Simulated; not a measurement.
# ε₂ of SnSe₂: r²SCAN, PBE and LDA compared

SnSe₂ (space group P3̄m1, No. 164), with a = 3.811 Å and c = 6.136 Å. The same cell was run with r²SCAN, PBE and LDA on 9 × 9 × 5 k-points, from independent transitions between the bands. The plot shows ε₂ for a field along the optic axis.

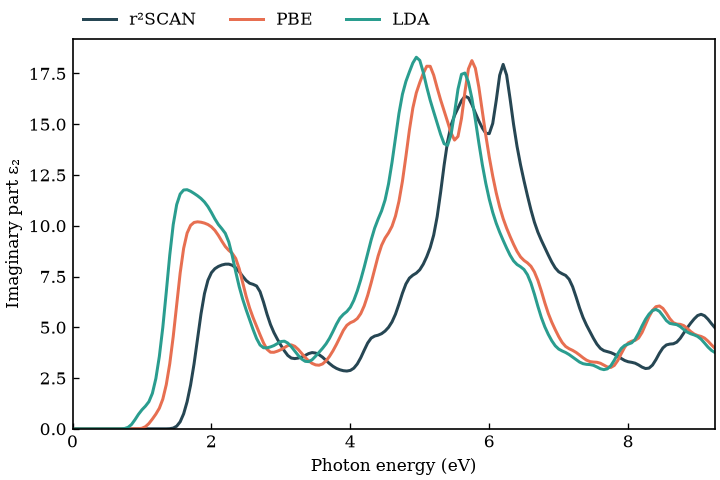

| functional | smallest vertical gap (eV) | ε∞, field along the optic axis |
| --- | --- | --- |
| r²SCAN | 1.54 | 9.22 |
| PBE | 1.10 | 11.13 |
| LDA | 0.88 | 12.43 |

r²SCAN opens the widest vertical gap, 1.54 eV, 0.66 eV more than LDA, and has the lowest ε∞. Small bumps can be left over from the k-mesh. The attraction between electron and hole is left out; it would move strength to lower energies. Local fields are left out. With r²SCAN the smallest gap of all, 1.10 eV on the mesh, is indirect; the weak absorption that sets in there needs phonons and is missing here. All of these functionals as a rule give too small a gap. Spin–orbit coupling, sizeable for Sn, isn't included.

Unless a measurement is named, the values are calculated.

What the underlying runs cost (SCF and optical response, SnSe2, 3 atoms, k-mesh 7×7×4, dense mesh 9×9×5), all on 4 threads of Arm Neoverse V2, shared host:

| level | cutoff | wall time |
| --- | --- | --- |
| PBE | 420 eV | 81 s |
| r2SCAN | 500 eV | 1.7 min |
| LDA | 420 eV | 84 s |
